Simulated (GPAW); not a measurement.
## Dielectric function and optical constants of LiF (Griceite)

Wanted: where LiF (Griceite) starts to absorb, how strongly, and its refractive index.

Method: DFT, PBE, plane-wave PAW (GPAW data sets), scalar-relativistic, RPA, optical limit, in GPAW 26.7.0.

### 1. Starting point

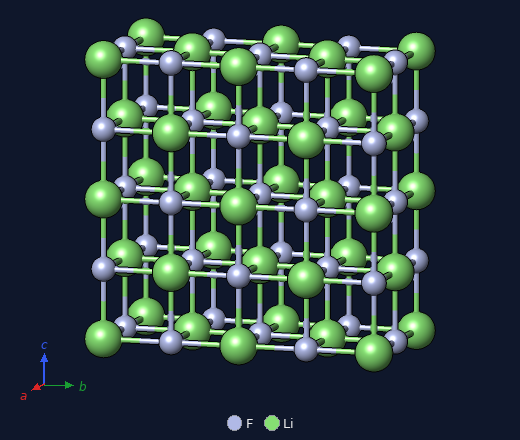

The cell as given, slightly off an axis (fluorine light blue, lithium green). 1×2×2 cells are drawn. This picture shows the conventional cell, with its axes. Some periodic images of atoms are drawn too.

As a file:

```cif
data_structure
_symmetry_space_group_name_H-M 'P 1'
_symmetry_Int_Tables_number 1
_cell_length_a 2.8482
_cell_length_b 2.8482
_cell_length_c 2.8482
_cell_angle_alpha 60.000
_cell_angle_beta 60.000
_cell_angle_gamma 60.000
_cell_volume 16.34
loop_
_atom_site_label
_atom_site_type_symbol
_atom_site_fract_x
_atom_site_fract_y
_atom_site_fract_z
_atom_site_occupancy
F1 F 0.50000 0.50000 0.50000 1
Li2 Li 0.00000 0.00000 0.00000 1
```

### 2. Dielectric function, RPA

Transitions between filled and empty bands, summed over the zone, give the optical response, so mesh, band count and broadening shape it.

The induced potential is part of this response.

Input file df.py:

```python
from gpaw.response.df import DielectricFunction

df = DielectricFunction('full.gpw', frequencies={'type': 'nonlinear', 'domega0': 0.03, 'omega2': 8},
                        ecut=50,
                        eta=0.12,
                        nbands=17,
                        txt='df.txt')
for direction in ['x', 'z']:
    df.get_dielectric_function(xc='RPA', direction=direction, filename=f'df_{direction}.csv')
```

Launch:

```console
OMP_NUM_THREADS=1 python df.py
```

Numbers of over 12 decimals in the logs are rounded to 6 here.

The log of the run:

```text
Using integrator: PointIntegrator
NonLinearFrequencyDescriptor(from 0.000 to 71.584 eV, 508 points)
Nonperiodic BCs:  [False False False]
Using integrator: PointIntegrator
NonLinearFrequencyDescriptor(from 0.000 to 71.584 eV, 508 points)
Nonperiodic BCs:  [False False False]

Calculating chi0 body with:
    Ground state adapter containing:
    Number of spins: 1
    Number of kpoints: 3375
    Number of irreducible kpoints: 120
    Number of completely occupied states: 4
    Number of partially occupied states: 4

    Linear response parametrization:
    q_c: [0.0, 0.0, 0.0]
    Number of frequency points: 508
    Planewave cutoff: 50.0
    Number of bands: 17
    Number of planewaves: 15
    Broadening (eta): 0.12

Integrating chi0 body.

Symmetries of q_c:
    Direct symmetries (Uq -> q): 48
    Indirect symmetries (TUq -> q): 0
In total 48 allowed symmetries.

120 groups of equivalent kpoints. 96.444444% reduction.

Integral kind: spectral function

Calculating chi0 optical extensions with:
    Ground state adapter containing:
    Number of spins: 1
    Number of kpoints: 3375
    Number of irreducible kpoints: 120
    Number of completely occupied states: 4
    Number of partially occupied states: 4

    Linear response parametrization:
    Number of frequency points: 508
    Planewave cutoff: 50.0
    Number of bands: 17
    Number of planewaves: 15
    Broadening (eta): 0.12
Integrating chi0 head and wings.

Symmetries of q_c:
    Direct symmetries (Uq -> q): 48
    Indirect symmetries (TUq -> q): 0
In total 48 allowed symmetries.

120 groups of equivalent kpoints. 96.444444% reduction.

Integral kind: spectral function wings
```

Elapsed: 3.3 s, on 1 thread of Arm Neoverse V2, shared host; peak memory 0.17 GiB.

This step gave:

```
electronic dielectric constant ε∞, mean over x, y and z (by symmetry where fewer were run) : 1.930
main peak of Im epsilon, first axis                                                        : 11.26 eV
```

Some rows of df_x.csv (energy; Re and Im without local fields; Re and Im with them):

```text
0.000000, 2.003163, 0.000000, 1.930237, 0.000000
0.429336, 2.003994, 0.000465, 1.931014, 0.000435
0.878195, 2.006652, 0.000958, 1.933500, 0.000896
1.347938, 2.011436, 0.001491, 1.937976, 0.001395
1.840057, 2.018735, 0.002076, 1.944806, 0.001943
2.356191, 2.029055, 0.002734, 1.954471, 0.002561
2.898142, 2.043080, 0.003493, 1.967617, 0.003276
3.467895, 2.061748, 0.004395, 1.985135, 0.004127
4.067647, 2.086389, 0.005503, 2.008293, 0.005177
4.699832, 2.118966, 0.006924, 2.038974, 0.006528
5.367152, 2.162529, 0.008843, 2.080113, 0.008364
6.072622, 2.222148, 0.011622, 2.136622, 0.011040
6.819608, 2.307139, 0.016071, 2.217589, 0.015356
7.611886, 2.437563, 0.024487, 2.342758, 0.023606
8.453705, 2.672918, 0.047923, 2.571364, 0.046921
9.349861, 3.130635, 0.424899, 3.019261, 0.429712
10.305790, 3.322739, 0.923489, 3.177234, 0.925195
11.327680, 2.334366, 2.442071, 2.174302, 2.387892
12.422601, 1.194296, 1.673003, 1.045988, 1.606980
13.598673, 1.137373, 0.969151, 0.982741, 0.898981
```

The Im ε, E ∥ x or z has structure finer than the step of the table below, so its rows give means over 1 eV, whole bins alone (the curve runs from 0 to 14.0 eV). Peaks (eV: height): 11.3: 2.47.

Values under the direct gap are tails of Lorentzian lines. Table of Im ε, E ∥ x or z by photon energy; means over each step:

```tsv
photon energy (eV)	Im ε, E ∥ x or z
1	0.00103
2	0.00214
3	0.00343
4	0.00507
5	0.00734
6	0.0108
7	0.0171
8	0.0324
9	0.211
10	0.843
11	1.96
12	1.97
13	1.39
```

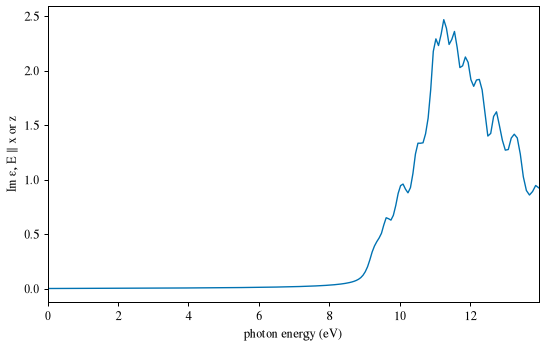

Im ε, E ∥ x or z, plotted against photon energy.

Re ε, E ∥ x or z against photon energy:

```tsv
photon energy (eV)	Re ε, E ∥ x or z
0	1.93
1	1.93
2	1.95
3	1.97
4	2.01
5	2.06
6	2.13
7	2.24
8	2.43
9	2.89
10	3.10
11	3.02
12	1.43
13	1.14
```

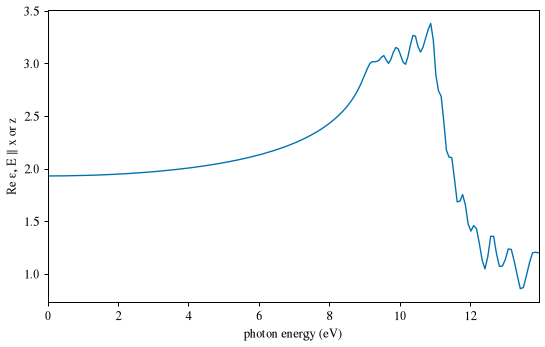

Re ε, E ∥ x or z against photon energy.

The Im ε, E ∥ x or z has structure finer than the step of the table below, so its rows give means over 1 eV, whole bins alone (the curve runs from 0 to 14.0 eV). Peaks (eV: height): without local fields 11.3: 2.52; with local fields 11.3: 2.47.

Values under the direct gap are tails of Lorentzian lines. Table of Im ε, E ∥ x or z by photon energy; means over each step:

```tsv
photon energy (eV)	without local fields	with local fields
1	0.00110	0.00103
2	0.00228	0.00214
3	0.00366	0.00343
4	0.00539	0.00507
5	0.00777	0.00734
6	0.0114	0.0108
7	0.0178	0.0171
8	0.0334	0.0324
9	0.210	0.211
10	0.837	0.843
11	1.99	1.96
12	2.03	1.97
13	1.47	1.39
```

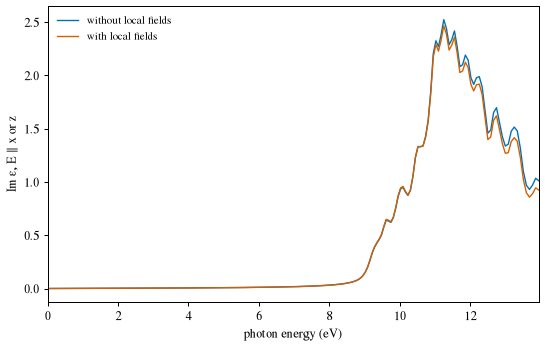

Im ε, E ∥ x or z, plotted against photon energy.

Table of refractive index n and extinction k by photon energy:

```tsv
photon energy (eV)	n	k
0	1.39	0
1	1.39	3.7e-4
2	1.40	7.6e-4
3	1.40	0.00122
4	1.42	0.00178
5	1.43	0.00254
6	1.46	0.00367
7	1.50	0.00560
8	1.56	0.00991
9	1.70	0.0419
10	1.78	0.258
11	1.84	0.610
12	1.39	0.707
13	1.19	0.533
```

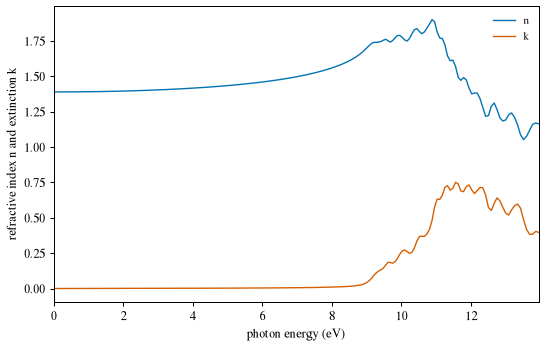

Refractive index n and extinction k against photon energy.

The loss function −Im 1/ε at q → 0, E ∥ x or z has structure finer than the step of the table below, so its rows give means over 0.5 eV, whole bins alone (the curve runs from 0 to 14.0 eV). Peaks (eV: height): 12.42: 0.437, 13.51: 0.568.

Values under the direct gap are tails of Lorentzian lines. Loss function −Im 1/ε at q → 0, E ∥ x or z against energy loss; means over each step:

```tsv
energy loss (eV)	loss function −Im 1/ε at q → 0, E ∥ x or z
0.5	1.4e-4
1.0	2.7e-4
1.5	4.2e-4
2.0	5.6e-4
2.5	7.2e-4
3.0	8.8e-4
3.5	0.00106
4.0	0.00126
4.5	0.00148
5.0	0.00173
5.5	0.00202
6.0	0.00237
6.5	0.00279
7.0	0.00335
7.5	0.00411
8.0	0.00527
8.5	0.00757
9.0	0.0199
9.5	0.0555
10.0	0.0825
10.5	0.104
11.0	0.155
11.5	0.252
12.0	0.320
12.5	0.393
13.0	0.426
13.5	0.496
```

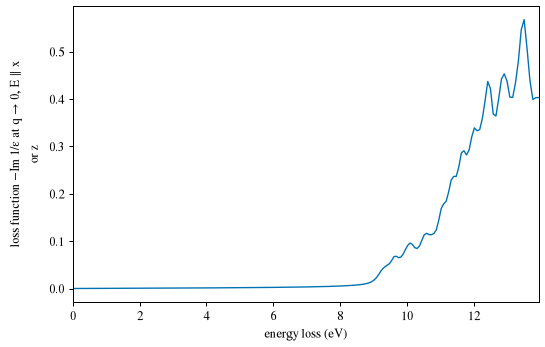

Loss function −Im 1/ε at q → 0, E ∥ x or z, plotted against energy loss.

Optical constants at common wavelengths, from n + ik = √ε:

```tsv
wavelength (nm)	n	k	R (%)	1/α
1550	1.39	0.000	2.7	420 µm
1064	1.39	0.000	2.7	197 µm
800	1.39	0.001	2.7	110 µm
633	1.40	0.001	2.7	68 µm
450	1.40	0.001	2.8	33 µm
365	1.41	0.001	2.9	20 µm
248	1.43	0.003	3.2	7.8 µm
```

Below the direct gap, k and the depth come from the tails of the Lorentzian lines, not from transitions.

### 3. What came out

| Quantity | Value |
| --- | --- |
| electronic dielectric constant ε∞, mean over x, y and z (by symmetry where fewer were run) (RPA) | 1.93 |
| main peak of Im epsilon, first axis | 11.3 eV |

At this level (PBE, RPA) LiF has ε∞ = 1.93 and n = 1.39 at 1550 nm, and Im ε peaks at 11.3 eV. Local fields change the static value along x from 2.00 to 1.93 (-4 %). Distinct maxima of Im ε, read by a parabola through the highest points, lie at 11.26 eV (2.5), 11.54 eV (2.4), 12.73 eV (1.6) and 13.25 eV (1.4). Excitons and phonon-assisted transitions are missing; PBE gaps are as a rule too small, which pulls the onset down and ε∞ up. The sum runs over mesh points, so small or evenly spaced maxima can still be ripples of the mesh. In this version of GPAW the matrix elements of the optical limit are incomplete, which can lower ε − 1 by up to a tenth where first-row anions or d states rule, and shift it by more in d metals.

[Machine, clock and banner lines and Python warnings are left out of the logs.]

[Logs are printed without paths, hosts, clocks, repeated set-up lines and the standing remarks that a program may print on its own settings, such as how far it seeks lower states.]

[Hosts, paths, dates, database ids (printed as entryN), source tags and the programs' standing remarks are cut or masked in the printed files.]
